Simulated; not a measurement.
# A hop: V_S in Al₂HgS₄

An S vacancy in Al₂HgS₄ (Fd3̄m), in a supercell of 56 atoms with charge +2. A path for an S atom between two relaxed sites was found by the nudged elastic band method with five images, the highest of which climbs to the saddle (PBEsol). Points are images; the line only guides the eye.

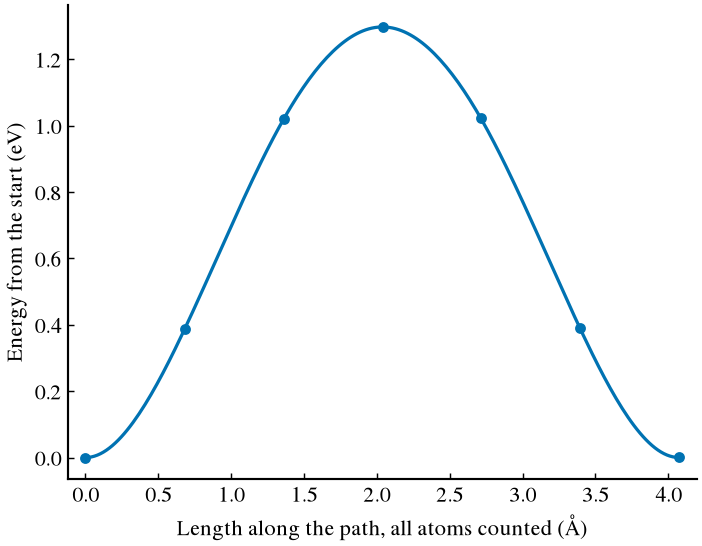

The barrier is 1.30 eV, the same both ways to within 0.01 eV. At the highest image the moving S atom is 2.20 Å from its nearest neighbour, an Al atom, against 2.40 Å at the start. With an assumed attempt frequency of 10¹³ per second, that means about 67000 hops per second at 800 K. No image-charge correction is applied; it largely cancels along a path at fixed charge. Whether Al₂HgS₄ takes this structure at room conditions isn't tested here.

Unless a measurement is named, the values are calculated.

The run (nudged elastic band, PBEsol, Al16Hg8S31, 55 atoms, charge +2, k-mesh 1×1×1, cutoff 420 eV) took 3.3 min on 4 threads of Intel Xeon 6975P-C (Granite Rapids), shared host.
